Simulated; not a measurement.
**Lattice dynamics of SnP (Fm-3m)**

Task: relax SnP (Fm-3m), then find its harmonic phonons.

Method: DFT PBEsol+D3(BJ), scalar-relativistic, plane waves, PAW.

## 1. Starting point

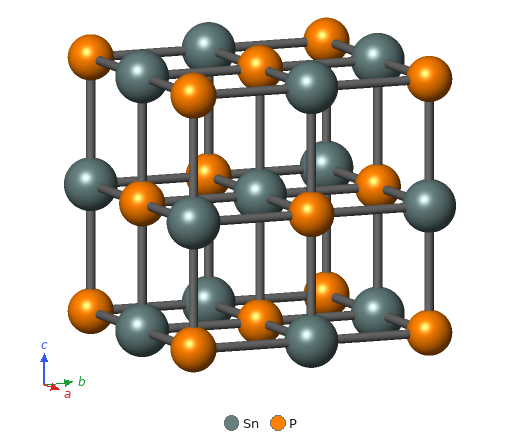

The starting structure, seen slightly off an axis (tin teal, phosphorus orange). This picture shows the conventional cell, with its axes. Some periodic images of atoms are drawn too.

Structure file:

```cif
data_structure
_symmetry_space_group_name_H-M 'P 1'
_symmetry_Int_Tables_number 1
_cell_length_a 3.9306
_cell_length_b 3.9306
_cell_length_c 3.9306
_cell_angle_alpha 60.000
_cell_angle_beta 60.000
_cell_angle_gamma 60.000
_cell_volume 42.94
loop_
_atom_site_label
_atom_site_type_symbol
_atom_site_fract_x
_atom_site_fract_y
_atom_site_fract_z
_atom_site_occupancy
Sn1 Sn 0.50000 0.50000 0.50000 1
P2 P 0.00000 0.00000 0.00000 1
```

## 2. Relaxation

The cell and atoms are relaxed, since residual forces and stress would shift the frequencies.

File input.yaml:

```yaml
crystal:
  lattice:
    - [0.0, 2.7793363473, 2.7793363473]
    - [2.7793363473, 0.0, 2.7793363473]
    - [2.7793363473, 2.7793363473, 0.0]
  atoms:
    - { symbol: Sn, position: [0.5, 0.5, 0.5] }
    - { symbol: P, position: [0.0, 0.0, 0.0] }
kpoints:
  mp_grid: { grid: [12, 12, 12] }
hamiltonian:
  xc: pbesol
  dispersion: d3bj
scf:
  occupations: { method: gaussian, width: 0.1 }
output:
  forces: true
  stress: true
  eigenvalues: true
  write_density: true
  write_potential: true
  elf: true
  volumetric_format: npy
relax:
  adjacent_minimum: "off"
  f_tol: 0.005
  max_steps: 80
  cell: { stress_tol: 0.05 }
```

The run is started by

```sh
$ dft run input.yaml --threads 4 --pin off --max-ram 7168MiB --backend cpu --events-out ev --progress --plain --runs-dir out
```

Numbers of over 12 decimals in the logs are rounded to 6 here.

The log of the run:

```text
Engine: dft, aarch64-unknown-linux-gnu
Pseudopotentials: kind: paw
Pseudopotential: Sn, paw, valence charge 14, recommended cutoff 420 eV (normal), Sn.paw
Pseudopotential: P, paw, valence charge 5, recommended cutoff 420 eV (normal), P.paw
Functional definition: PBEsol
  exchange = pbesol_x
  correlation = pbesol_c
Crystal: 2 atoms, lattice volume = 42.939 Å³
Basis set: ecut = 420 eV, 869 PW (Γ), exchange–correlation on 54×54×54 points (8 copies of the dense FFT grid, shifted against one another)
Bands: 14, of which v1, the nominal top of the filled ones, is band 10 counted from 1 (9 counted from 0)
Symmetry: 48 space group operations
Space group: Fm-3m (ITA 225), of the structure as read, at distance tolerance 3.5e-5 Å
k-points: 72 of 1728
Non-local potential: Sn, projectors of the file, l = 0: 2, l = 1: 2, l = 2: 2, l = 3: 2
Non-local potential: P, projectors of the file, l = 0: 2, l = 1: 2, l = 2: 2
PAW form: soft (Blöchl's): semilocal exchange-correlation on the pseudo side does not see the compensation charge
PAW frozen core: Sn, regenerated for the run's functional, and the local potential with it (the file was generated under x = pbe(κ = 0.804, μ = 0.219515), c = pbe(β = 0.066725))
PAW frozen core: P, regenerated for the run's functional, and the local potential with it (the file was generated under x = pbe(κ = 0.804, μ = 0.219515), c = pbe(β = 0.066725))
PAW one-centre angular grid: Sn, 590 points (default); XC on 64 Gauss nodes
PAW one-centre angular grid: P, 110 points (default); XC on 64 Gauss nodes
Initial density: superposition of atomic densities (neutral atoms: chi_scale 0, normalization atom), corrected by the library's trained network
Initial wavefunctions: pseudopotential atomic-orbital guess
Functional: x = pbesol(κ = 0.804, μ = 0.123457), c = pbesol(β = 0.046)
SCF iter   1: F=—  HF=-6690.703697 eV  |F-HF|=—  |Δ(HF+E_count)|=         —  Δρ=4.52e-3  dr2=1.48e-2  ethr=1.77e-3  ⟨swp⟩=5.8  Hψ=6107  notcnv=0
preconditioner: auto → none  [insulator: Δε(μ)=0.103 eV  Ē_g=18.335 eV  σ=0.100 eV  W_gap=0.53  n_scr=14 (ndim 8)  ℏωp=24.7 eV  f_vac=0.000  D(μ)=0.36/eV (n_scr^D=0)  ε∞_Penn≈2.8]
SCF iter   2: F=—  HF=-6690.698604 eV  |F-HF|=—  |Δ(HF+E_count)|=   5.09e-3  Δρ=2.16e-3  dr2=3.23e-3  ethr=7.77e-5  ⟨swp⟩=1.8  Hψ=1709  notcnv=0  defer=3
SCF iter   3: F=—  HF=-6690.697681 eV  |F-HF|=—  |Δ(HF+E_count)|=   9.23e-4  Δρ=4.56e-4  dr2=5.90e-5  ethr=1.70e-5  ⟨swp⟩=2.5  Hψ=1533  notcnv=0  defer=4
SCF iter   4: F=—  HF=-6690.697662 eV  |F-HF|=—  |Δ(HF+E_count)|=   1.87e-5  Δρ=2.11e-4  dr2=1.53e-5  ethr=3.11e-7  ⟨swp⟩=2.1  Hψ=1685  notcnv=0  defer=4
SCF iter   5: F=—  HF=-6690.697653 eV  |F-HF|=—  |Δ(HF+E_count)|=   9.69e-6  Δρ=7.02e-5  dr2=1.58e-6  ethr=8.08e-8  ⟨swp⟩=2.1  Hψ=1576  notcnv=0  defer=4
SCF iter   6: F=-6690.697652 eV  HF=-6690.697652 eV  |F-HF|=2.65e-8  |Δ(HF+E_count)|=   1.05e-6  Δρ=8.55e-6  dr2=2.25e-8  ethr=5.26e-10  ⟨swp⟩=11.4  Hψ=8278  notcnv=0
SCF 1 converged in 6 iterations: F = -6690.697652 eV  dr2 = 2.25e-8
  greatest PAW one-centre occupation: 0.992 electrons in one spin orbital (limit 2), on the Sn atom at site 0 (counted from 0), in its partial waves of l = 2
relax step   1: F+E_penalty+E_count = -6690.69765152 eV  Δ(F+E_penalty+E_count) = +0.000e0 eV  max|allowed force component| = 2.360e-29 eV/Å  Δτ_max = 0.0000 Å  P = -4.812 GPa  Ω = 42.939 Å³  (6 SCF iters, dr2 threshold 1.00e-7 eV, accepted)
Crystal: 2 atoms, lattice volume = 38.269 Å³
Basis set: ecut = 420 eV, 725 PW (Γ), exchange–correlation on 54×54×54 points (8 copies of the dense FFT grid, shifted against one another)
Initial density: handed on by an earlier stage of this run
Initial wavefunctions: those handed on with the density
iter 1 solved again at ethr=6.50e-5 eV; its pass at ethr=3.10e-3 eV (dr2=1.24e-2 eV) is discarded
SCF iter   1: F=—  HF=-6690.704688 eV  |F-HF|=—  |Δ(HF+E_count)|=         —  Δρ=4.73e-3  dr2=1.24e-2  ethr=6.50e-5  ⟨swp⟩=2.0  Hψ=7757  notcnv=0
preconditioner: auto → none  [insulator: Δε(μ)=0.120 eV  Ē_g=18.852 eV  σ=0.100 eV  W_gap=0.56  n_scr=14 (ndim 8)  ℏωp=26.2 eV  f_vac=0.000  D(μ)=0.29/eV (n_scr^D=0)  ε∞_Penn≈2.9]
SCF iter   2: F=—  HF=-6690.701427 eV  |F-HF|=—  |Δ(HF+E_count)|=   3.26e-3  Δρ=1.82e-3  dr2=9.88e-4  ethr=6.50e-5  ⟨swp⟩=2.0  Hψ=1324  notcnv=0
SCF iter   3: F=—  HF=-6690.701391 eV  |F-HF|=—  |Δ(HF+E_count)|=   3.62e-5  Δρ=7.98e-4  dr2=1.83e-4  ethr=5.20e-6  ⟨swp⟩=2.1  Hψ=1502  notcnv=0
SCF iter   4: F=—  HF=-6690.701414 eV  |F-HF|=—  |Δ(HF+E_count)|=   2.29e-5  Δρ=6.31e-5  dr2=1.02e-6  ethr=9.65e-7  ⟨swp⟩=1.0  Hψ=1023  notcnv=0
SCF iter   5: F=-6690.701414 eV  HF=-6690.701414 eV  |F-HF|=4.75e-9  |Δ(HF+E_count)|=   2.69e-7  Δρ=1.04e-5  dr2=1.89e-8  ethr=1.05e-9  ⟨swp⟩=12.7  Hψ=8000  notcnv=0
SCF 2 converged in 5 iterations: F = -6690.701414 eV  dr2 = 1.89e-8
  Residual-converged pass: ⟨swp⟩=1.0  Hψ=1298  notcnv=0  max |occ|·‖R‖ = 7.1e-9 eV (tolerance 1.0e-8 eV)  dr2=1.89e-8  dr2_onsite=6.93e-9  max |Δocc| = 3.9e-9
relax step   2: F+E_penalty+E_count = -6690.70141439 eV  Δ(F+E_penalty+E_count) = -3.763e-3 eV  max|allowed force component| = 1.949e-29 eV/Å  Δτ_max = 0.0000 Å  P = +5.721 GPa  Ω = 38.269 Å³  energy of the carried Pulay correction = +1.388e-3 eV  (5 SCF iters, dr2 threshold 2.00e-7 eV, accepted)
Crystal: 2 atoms, lattice volume = 40.672 Å³
Basis set: ecut = 420 eV, 821 PW (Γ), exchange–correlation on 54×54×54 points (8 copies of the dense FFT grid, shifted against one another)
iter 1 solved again at ethr=2.25e-5 eV; its pass at ethr=3.10e-3 eV (dr2=4.28e-3 eV) is discarded
SCF iter   1: F=—  HF=-6690.738693 eV  |F-HF|=—  |Δ(HF+E_count)|=         —  Δρ=2.65e-3  dr2=4.36e-3  ethr=2.25e-5  ⟨swp⟩=2.0  Hψ=7602  notcnv=0
preconditioner: auto → none  [insulator: Δε(μ)=0.147 eV  Ē_g=18.607 eV  σ=0.100 eV  W_gap=0.70  n_scr=14 (ndim 8)  ℏωp=25.4 eV  f_vac=0.000  D(μ)=0.30/eV (n_scr^D=0)  ε∞_Penn≈2.9]
SCF iter   2: F=—  HF=-6690.737650 eV  |F-HF|=—  |Δ(HF+E_count)|=   1.04e-3  Δρ=1.03e-3  dr2=3.64e-4  ethr=2.25e-5  ⟨swp⟩=2.0  Hψ=1323  notcnv=0
SCF iter   3: F=—  HF=-6690.737639 eV  |F-HF|=—  |Δ(HF+E_count)|=   1.11e-5  Δρ=4.61e-4  dr2=6.92e-5  ethr=1.92e-6  ⟨swp⟩=2.5  Hψ=1509  notcnv=0
SCF iter   4: F=—  HF=-6690.737650 eV  |F-HF|=—  |Δ(HF+E_count)|=   1.14e-5  Δρ=2.91e-5  dr2=2.62e-7  ethr=3.64e-7  ⟨swp⟩=1.2  Hψ=1044  notcnv=0
SCF iter   5: F=-6690.737651 eV  HF=-6690.737651 eV  |F-HF|=1.55e-9  |Δ(HF+E_count)|=   2.04e-7  Δρ=6.53e-6  dr2=9.17e-9  ethr=1.05e-9  ⟨swp⟩=12.2  Hψ=7647  notcnv=0
SCF 3 converged in 5 iterations: F = -6690.737651 eV  dr2 = 9.17e-9
relax step   3: F+E_penalty+E_count = -6690.73765069 eV  Δ(F+E_penalty+E_count) = -3.624e-2 eV  max|allowed force component| = 1.732e-29 eV/Å  Δτ_max = 0.0000 Å  P = -0.508 GPa  Ω = 40.672 Å³  energy of the carried Pulay correction = +6.546e-4 eV  (5 SCF iters, dr2 threshold 2.00e-7 eV, accepted)
[...]
relax step   4: F+E_penalty+E_count = -6690.73806738 eV  Δ(F+E_penalty+E_count) = -4.167e-4 eV  max|allowed force component| = 2.324e-29 eV/Å  Δτ_max = 0.0000 Å  P = -0.038 GPa  Ω = 40.465 Å³  energy of the carried Pulay correction = +7.162e-4 eV  (4 SCF iters, dr2 threshold 2.00e-7 eV, accepted)
Initial wavefunctions: pseudopotential atomic-orbital guess (no wavefunctions were taken with the density)
iter 1 solved again at ethr=4.31e-7 eV; its pass at ethr=3.10e-3 eV (dr2=8.18e-5 eV) is discarded
SCF iter   1: F=—  HF=-6690.737400 eV  |F-HF|=—  |Δ(HF+E_count)|=         —  Δρ=6.05e-5  dr2=2.10e-7  ethr=4.31e-7  ⟨swp⟩=3.2  Hψ=8716  notcnv=0
preconditioner: auto → none  [insulator: Δε(μ)=0.155 eV  Ē_g=18.612 eV  σ=0.100 eV  W_gap=0.72  n_scr=14 (ndim 8)  ℏωp=25.4 eV  f_vac=0.000  D(μ)=0.29/eV (n_scr^D=0)  ε∞_Penn≈2.9]
SCF iter   2: F=—  HF=-6690.737402 eV  |F-HF|=—  |Δ(HF+E_count)|=   2.12e-6  Δρ=2.88e-5  dr2=4.78e-8  ethr=1.11e-9  ⟨swp⟩=2.2  Hψ=1728  notcnv=0
SCF iter   3: F=—  HF=-6690.737402 eV  |F-HF|=—  |Δ(HF+E_count)|=   1.03e-7  Δρ=5.53e-6  dr2=5.67e-9  ethr=2.52e-10  ⟨swp⟩=2.7  Hψ=1637  notcnv=0
SCF iter   4: F=—  HF=-6690.737402 eV  |F-HF|=—  |Δ(HF+E_count)|=   2.61e-9  Δρ=1.32e-6  dr2=5.72e-10  ethr=2.98e-11  ⟨swp⟩=2.7  Hψ=1731  notcnv=0
SCF iter   5: F=-6690.737402 eV  HF=-6690.737402 eV  |F-HF|=6.37e-12  |Δ(HF+E_count)|=  2.46e-11  Δρ=2.97e-7  dr2=1.40e-11  ethr=1.00e-12  ⟨swp⟩=6.8  Hψ=5970  notcnv=0
SCF 5 converged in 5 iterations: F = -6690.737402 eV  dr2 = 1.40e-11
relax step   5: F+E_penalty+E_count = -6690.73740246 eV  Δ(F+E_penalty+E_count) = +6.649e-4 eV  max|allowed force component| = 3.257e-29 eV/Å  Δτ_max = 0.0000 Å  P = -0.044 GPa  Ω = 40.465 Å³  stress off target by 4.42e-2 GPa  SCF on the basis re-selected at this cell (its energy is not comparable with the rows above)  (5 SCF iters)
basis re-selected at this cell: Δ(F+E_penalty+E_count) = +6.649e-4 eV, ΔP = -0.006 GPa vs the last step (what re-selecting the basis moved, of the pressure what is left beyond the Pulay correction that the steps carried, after the strain that the cell walked since its last selection, with what the two solves' SCF thresholds leave and, on support functions, any second-order correction that the steps lacked; it is no m [...]
SCF converged after 5 iterations
Free energy (F): -6690.737402 eV
Harris-Foulkes:  -6690.737402 eV  (|F-HF|=6.37e-12)
Internal energy: -6690.735931 eV  (E = F + TS)
E sigma→0 (E₀):  -6690.736667 eV
Entropy (-TS):   -0.001472 eV (-0.736 meV/atom)
Fermi energy:    11.181473 eV
--- Per-component energies (eV) ---
  E_band       = -54.956403
  E_kinetic    = 258.679337
  E_local      = -907.984693  (includes V_loc(G=0)·N_el)
  E_nonlocal   = 4.083037
  E_hartree    = 556.377021
  E_xc         = -441.055034
  E_vxc        = -158.765664  (∫ρ·V_xc dr)
  E_paw        = -4620.189605  (= ΣΔE_a)
  E_vpaw       = -363.722494  (= ΣTr[D̂ρ^β])
  E_aug_tail   = 0.000002  (compensation charges beyond the density's cutoff)
  E_ewald      = -1540.187829
  E_disp       = -0.789103  (pairwise vdW)
  E_core_change = 0.330936  (= ΣΔE_core)
  E_smearing   = -0.001472  (= −TS)
  E_closure    = -0.000000  (closes the sum)
  Σ components = -6690.737402   (vs F -6690.737402, Δ=0.00e0)
--- Forces (eV/Å), atoms counted from 1 ---
  atom   1  Sn     0.00000000    -0.00000000    -0.00000000
  atom   2  P     -0.00000000     0.00000000    -0.00000000
  max |Σ_I F_I| component: 6.11e-29 eV/Å
--- Stress (GPa, compression-positive) ---
       -0.044229       0.000000      -0.000000
       -0.000000      -0.044229       0.000000
       -0.000000       0.000000      -0.044229
  P = ⅓ Tr σ = -0.0442 GPa (-0.442 kbar)
--- Band table (eV; the first three rows and the last of 72) ---
  k-point 0: bands = [... 6 lower, 9.7182, 9.7182, 9.7182, 9.7734, 16.7339, 16.7339, 16.7339, 17.3608]
  k-point 1: bands = [... 6 lower, 8.3171, 9.7245, 9.7245, 10.9820, 16.1301, 16.3854, 16.3854, 17.1142]
  k-point 2: bands = [... 6 lower, 6.8078, 9.7543, 9.7543, 11.8653, 15.2445, 15.2445, 15.3934, 17.5101]
  k-point 71: bands = [... 6 lower, 3.7789, 5.6325, 5.6325, 12.0198, 13.6324, 16.7050, 16.7050, 20.7868]
--- Relaxed structure (4 steps of the walk, 4 accepted, 1 SCFs on fresh bases) ---
  F+E_penalty+E_count = -6690.73740246 eV   max|allowed force component| = 3.257e-29 eV/Å   (the final SCF, on the basis selected at the relaxed cell)
  cell:  # Å, volume = 40.4646 Å³
    - [0, 2.724887, 2.724887]
    - [2.724887, 0, 2.724887]
    - [2.724887, 2.724887, 0]
  atoms:
    - { symbol: Sn, position: [0.500000, 0.5, 0.5] }
    - { symbol: P, position: [0, 0, 0] }
```

The job ended after 19 s (4 threads of Arm Neoverse N1, shared host; peak memory 0.38 GiB; 28 s of CPU time).

Relaxation path:

| step | energy less that of the first step (eV) | largest force component (eV/Å) | pressure (GPa) | volume (Å³) |
| --- | --- | --- | --- | --- |
| 1 | 0.0000 | 0.0000 | -4.81 | 42.94 |
| 2 | -0.0038 | 0.0000 | 5.72 | 38.27 |
| 3 | -0.0400 | 0.0000 | -0.51 | 40.67 |
| 4 | -0.0404 | 0.0000 | -0.04 | 40.46 |
| 5* | -0.0397 | 0.0000 | -0.04 | 40.46 |

Relaxation steps marked * repeat the geometry before them on a plane-wave basis chosen anew for their cell, so energy and pressure can jump there.

Forces are held to the 48 operations that the run works with; a distortion that breaks them can't arise in this run.

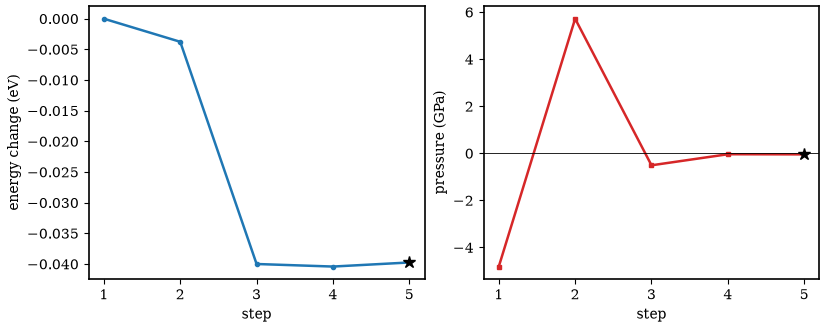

Energy and pressure along the relaxation. Stars mark steps on a basis chosen anew.

| conventional cell, symmetrised | before | after | change |
| --- | --- | --- | --- |
| a (Å) | 5.559 | 5.450 | -2.0 % |
| b (Å) | 5.559 | 5.450 | -2.0 % |
| c (Å) | 5.559 | 5.450 | -2.0 % |
| volume (Å³/atom) | 21.47 | 20.23 | -5.8 % |

The relaxed structure:

```
Sn P
1.0
     0.00000    2.72489    2.72489
     2.72489    0.00000    2.72489
     2.72489    2.72489    0.00000
Sn P
1 1
Direct
  0.50000 0.50000 0.50000
  0.00000 0.00000 0.00000
```

Numbers from this step:

```yaml
pressure: -0.04423 GPa
volume_per_atom: 20.23 Å³
gap_on_the_k_mesh: 0 eV
```

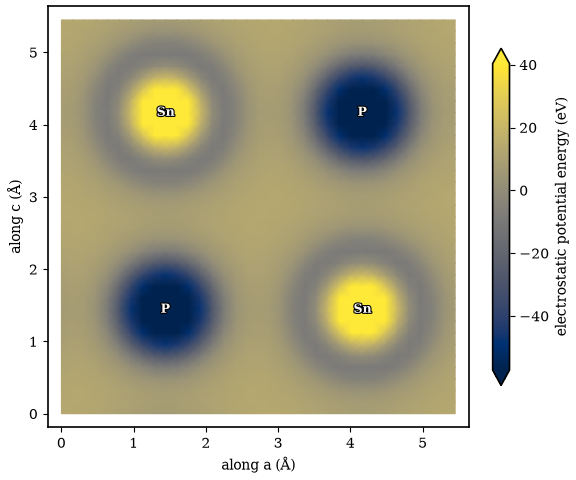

Electrostatic potential energy in the ac plane of the conventional cell at fractional y = 0.000, with atoms of Sn and P within 0.2 Å of it. With pseudopotentials it is smooth inside the atoms' cores, unlike the true potential. The map starts off the cell's origin, so that atoms lie inside it.

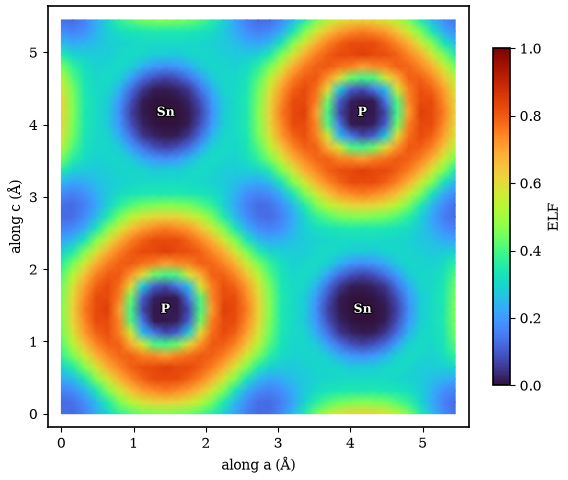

ELF in the ac plane of the conventional cell at fractional y = 0.000, with atoms of Sn and P within 0.2 Å of it. It is the smooth field of the valence electrons, not physical close to the nuclei. The map starts off the cell's origin, so that atoms lie inside it.

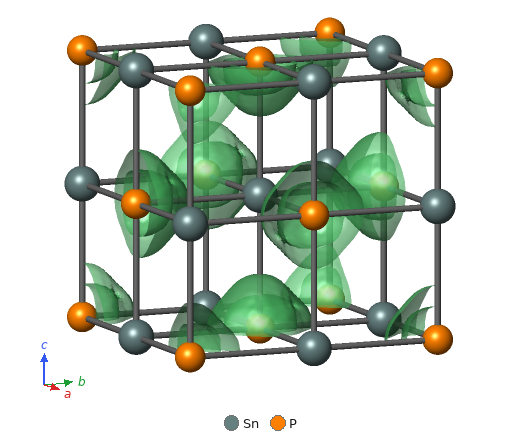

Surface of ELF = 0.76.

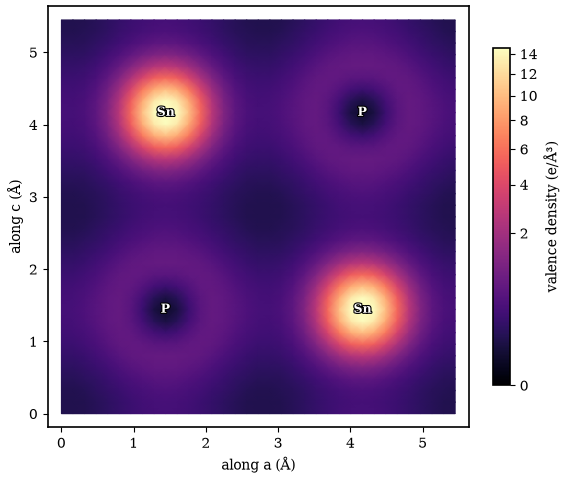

Valence density in the ac plane of the conventional cell at fractional y = 0.000, with atoms of Sn and P within 0.2 Å of it. It is the smooth field of the valence electrons, not physical close to the nuclei. The map starts off the cell's origin, so that atoms lie inside it. The colour scale is stretched toward low values.

In this step the volume went from 21.47 to 20.23 Å³/atom.

## 3. Relaxing to small forces for the phonons

Phonons need a cell at rest on their own settings, so the relaxation is repeated with tight tolerances on forces and stress, using the mesh and the filling of the phonon run that follows.

File input.yaml:

```yaml
crystal:
  lattice:
    - [0.0, 2.7248873373, 2.7248873373]
    - [2.7248873373, 0.0, 2.7248873373]
    - [2.7248873373, 2.7248873373, 0.0]
  atoms:
    - { symbol: Sn, position: [0.5, 0.5, 0.5] }
    - { symbol: P, position: [0.0, 0.0, 0.0] }
kpoints:
  mp_grid: { grid: [12, 12, 12] }
hamiltonian:
  xc: pbesol
  dispersion: d3bj
scf:
  occupations: { method: methfessel_paxton, width: 0.15 }
output:
  forces: true
  stress: true
  eigenvalues: true
relax:
  adjacent_minimum: "off"
  f_tol: 0.001
  max_steps: 60
  cell: { stress_tol: 0.01 }
```

The log of the run:

```text
[...]
Crystal: 2 atoms, lattice volume = 40.465 Å³
Basis set: ecut = 420 eV, 749 PW (Γ), exchange–correlation on 54×54×54 points (8 copies of the dense FFT grid, shifted against one another)
Bands: 14, of which v1, the nominal top of the filled ones, is band 10 counted from 1 (9 counted from 0)
Symmetry: 48 space group operations
[...]
k-points: 72 of 1728
[...]
k-point 71: bands = [... 6 lower, 3.7857, 5.6376, 5.6376, 12.0294, 13.6422, 16.7134, 16.7134, 20.8001]
--- Relaxed structure (3 steps of the walk, 3 accepted, 1 SCFs on fresh bases) ---
[...]
cell:  # Å, volume = 40.4428 Å³
    - [0, 2.724398, 2.724398]
    - [2.724398, 0, 2.724398]
    - [2.724398, 2.724398, 0]
  atoms:
    - { symbol: Sn, position: [0.5, 0.5, 0.5] }
    - { symbol: P, position: [0, 0, 0] }
[key lines of the parts left out:]
SCF converged after 6 iterations
Free energy (F): -6690.736491 eV
Fermi energy:    11.193884 eV
P = ⅓ Tr σ = 0.0000 GPa (0.000 kbar)
```

Run time: 16 s. Hardware: 4 threads; peak memory 0.37 GiB.

Little changed from the start: no atom moved by 0.005 Å and no cell edge by 0.1 %.

This step gave:

| Property | Result |
| --- | --- |
| pressure | 3.00e-5 GPa |
| volume per atom | 20.22 Å³ |

The forces vanish by symmetry and the pressure is 0.000 GPa, within the tolerances set. The cell now holds 20.22 Å³/atom.

[end of part 1 of 2]

[Logs are printed without paths, hosts, clocks, repeated set-up lines and the standing remarks that a program may print on its own settings, such as how far it seeks lower states.]

[Hosts, paths, dates, database ids (printed as entryN), source tags and the programs' standing remarks are cut or masked in the printed files.]
